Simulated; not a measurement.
# Phonon branches of TlBr

TlBr, cubic, space group Fm3̄m (No. 225); a = 6.422 Å. The plot shows phonons computed with LDA from force constants that density-functional perturbation theory gave on 4 × 4 × 4 wavevectors (a plane-wave cutoff of 420 eV and 8 × 8 × 8 k-points), at the computed lattice constants.

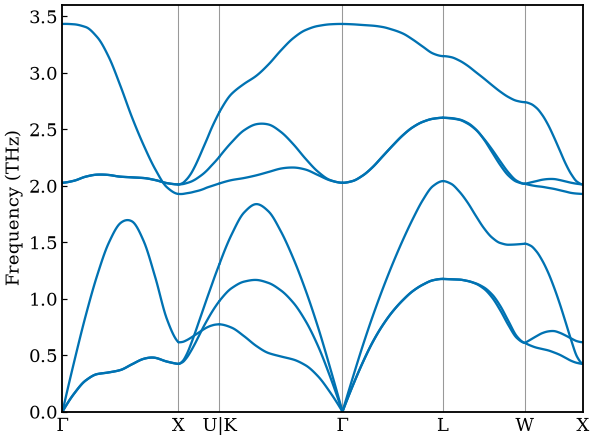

The primitive cell holds two atoms, which makes six branches: three acoustic ones and three optical ones. The highest frequency on these lines is 3.43 THz, at Γ. Along Γ–X, for example, the two lowest branches coincide: they are the transverse acoustic pair, which reaches 0.42 THz at X. The LO–TO splitting is included. It puts the highest mode at Γ, approached from X, at 3.43 THz; without it all modes there would lie at 2.03 THz or below.

| point | frequencies (THz) |
| --- | --- |
| Γ | 0.00 (3×), 2.03 (2×), 3.43 |
| X | 0.42 (2×), 0.61, 1.93, 2.01 (2×) |
| U, K | 0.77, 0.98, 1.31, 2.02, 2.26, 2.65 |
| L | 1.18 (2×), 2.04, 2.60 (2×), 3.15 |
| W | 0.61 (2×), 1.49, 2.02 (2×), 2.74 |

This is not the usual form of TlBr, which has the space group Pm3̄m.

Run time: 30 s on 4 threads of AMD EPYC 9R45 (Zen 5), shared host (DFPT phonons, LDA, TlBr, 2 atoms, k-mesh 8×8×8, cutoff 420 eV, q-mesh 4×4×4).
